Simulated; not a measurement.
## CH$_{4}$AlFOSi: single-point calculation

CH$_{4}$AlFOSi, SMILES F[CH]1[O][Al]1[SiH3], computed with RKS r2SCAN0-d3bj/x2c-TZVPPall.

The geometry comes from this level: PBE0-D4/def2-TZVP. Figures and captions count atoms from 1; the log counts them from 0 in places.

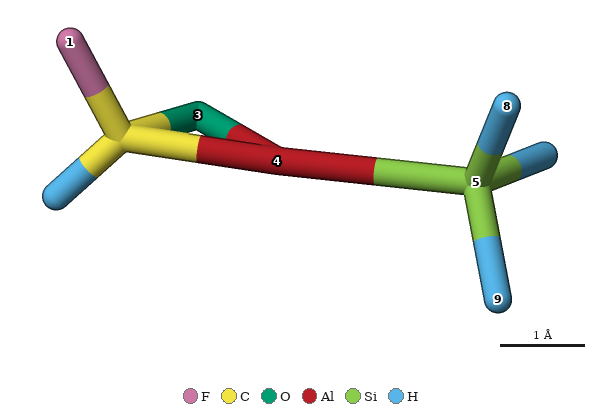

Figure 1. The structure (stick view, seen at a tilt; atoms are numbered from 1 in the order of the input). Sticks mark near contacts. Bond lengths as drawn: Al–C 1.91 Å, Al–O 1.73 Å, Al–Si 2.44 Å, C–F 1.37 Å, C–H 1.09 Å, C–O 1.41 Å and H–Si 1.49 Å.

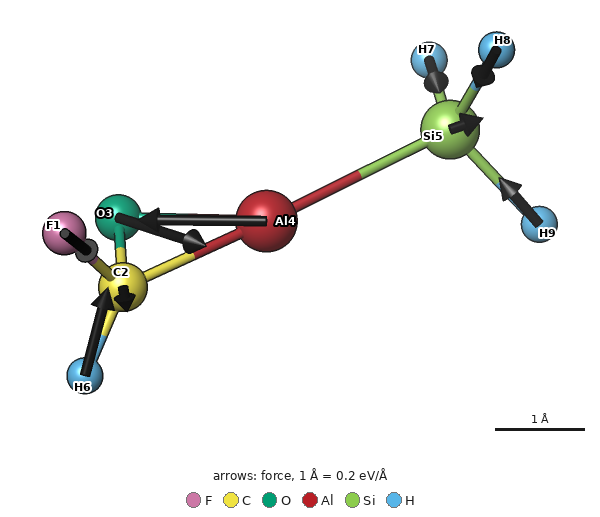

Figure 2. Forces on the atoms as black arrows (ball-and-stick view, seen at a tilt; atoms are numbered from 1 in the order of the input). The largest act on Al4 (0.30 eV/Å); O3 (0.28 eV/Å); H6 (0.21 eV/Å); F1 (0.18 eV/Å), among others. The geometry is not a stationary point of this energy.

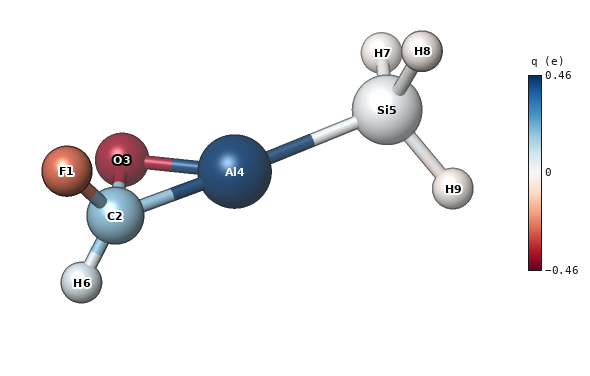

Figure 3. Mulliken charges, as the colour of each atom (ball-and-stick view, seen at a tilt; atoms are numbered from 1 in the order of the input; Mulliken charges depend strongly on the basis). By element: F −0.24, C +0.19, O −0.40, Al +0.44, Si +0.02 and H −0.03 to +0.06 e.

The input and output of the run follow.

## The input
```yaml
crystal:
  periodic: [false, false, false]
  atoms:
    - {symbol: F, position_ang: [2.908047, -1.162241, -0.195085]}
    - {symbol: C, position_ang: [2.237731, 0.001325, 0.095429]}
    - {symbol: O, position_ang: [1.555745, 0.506548, -1.033853]}
    - {symbol: Al, position_ang: [0.331605, 0.050724, 0.105133]}
    - {symbol: Si, position_ang: [-2.104029, -0.019647, 0.113104]}
    - {symbol: H, position_ang: [2.964359, 0.699880, 0.514095]}
    - {symbol: H, position_ang: [-2.653274, 0.547059, -1.145683]}
    - {symbol: H, position_ang: [-2.542420, -1.432680, 0.258039]}
    - {symbol: H, position_ang: [-2.609364, 0.762732, 1.271822]}
basis:
  gaussian: {orbitals: x2c-TZVPPall}
hamiltonian: {xc: {name: r2SCAN0}, dispersion: d3bj}
output: {forces: true}
```

Launch command:
```bash
dft run in.yaml --threads 4 --pin off --events-out ev --progress --plain --max-ram 10444MiB
```

## What the program printed
```
Warning: the engine holds no damping parameters fitted to this dispersion correction and functional, so the run takes those fitted to r2scan0 beside the three-body term, which d3bj leaves out (hamiltonian.dispersion, under Limitations)
Functional definition: r2SCAN0
  name "r2SCAN0"
  cite "Bursch, Neugebauer, Ehlert & Grimme, J. Chem. Phys. 156, 134105 (2022) doi:10.1063/5.0086040"
  cite "Furness, Kaplan, Ning, Perdew & Sun, J. Phys. Chem. Lett. 11, 8208 (2020) doi:10.1021/acs.jpclett.0c02405"
  cite "Furness, Kaplan, Ning, Perdew & Sun, J. Phys. Chem. Lett. 11, 9248 (2020) doi:10.1021/acs.jpclett.0c03077"
  parent r2scan
  parameter a = 0.25
  parameter k0 = 0.174
  parameter k1 = 0.065
  parameter a1 = 4.9479
  exchange = (1 - a)*r2scan_x(k0 = k0, k1 = k1, a1 = a1) + a*exact_x
  correlation = r2scan_c
1311 factors; their error is unknown
mean field evaluation 1: about -20363.7336 eV, gradient 5.6e1 eV
mean field evaluation 2: about -20307.4149 eV, gradient 1.6e2 eV
mean field evaluation 4: about -20369.7547 eV, gradient 1.1e1 eV
mean field evaluation 8: about -20369.9394 eV, gradient 2.2e-1 eV
mean field evaluation 16: about -20369.9848 eV, gradient 3.6e-4 eV
mean field -20369.98477946 eV, -748.5831333737 hartree, gradient 2.6e-5 eV, S^2 0.000000; 0 other end points of the search recorded, 0 dependent functions left out
the calculation of the forces begins
reference -20369.98479064 eV, -748.5831337845 hartree; 27, 27 occupied and 206, 206 virtual orbitals, 1311 factors
Total energy: -20370.03743531 eV, -748.5850684404 hartree
Relativity: scalar
Atom 0 at     2.908047    -1.162241    -0.195085 Å, force    -0.091859     0.158820    -0.001507 eV/Å
Atom 1 at     2.237731     0.001325     0.095429 Å, force     0.007365     0.051721     0.034945 eV/Å
Atom 2 at     1.555745     0.506548    -1.033853 Å, force    -0.076009    -0.127603     0.240896 eV/Å
Atom 3 at     0.331605     0.050724     0.105133 Å, force     0.228743     0.051684    -0.179033 eV/Å
Atom 4 at    -2.104029    -0.019647     0.113104 Å, force    -0.081470    -0.004811     0.013180 eV/Å
Atom 5 at     2.964359     0.699880     0.514095 Å, force    -0.119467    -0.134793    -0.104598 eV/Å
Atom 6 at    -2.653274     0.547059    -1.145683 Å, force     0.052131    -0.055005     0.122260 eV/Å
Atom 7 at    -2.542420    -1.432680     0.258039 Å, force     0.037552     0.137590    -0.013367 eV/Å
Atom 8 at    -2.609364     0.762732     1.271822 Å, force     0.043014    -0.077603    -0.112776 eV/Å
Dipole moment:    -0.717852     0.154098     0.380764 e Å
```

## Results in brief

| quantity | value |
| --- | --- |
| outcome | converged |
| total energy | −20370.0374 eV |
| mean-field energy | −20369.9848 eV |
| dispersion energy | −0.0526 eV |
| SCF solution under orbital rotations | stable |
| largest force (length of the vector) | 0.295 eV/Å |
| dipole moment | 3.97 D |
| hardware | 4 threads of INTEL XEON PLATINUM @ 2.30GHz, 23 GiB of memory available, shared host |
| wall time | 2.7 s (CPU time 9.1 s) |
| peak memory | 0.64 GiB |

## Notes

Warnings of the run: the dispersion correction has no parameters fitted for this combination and takes those fitted for R2SCAN0 with other terms.

Hardware used: 4 threads of Intel Xeon Platinum 8581C. The machine was shared with other jobs. The program was a development build.
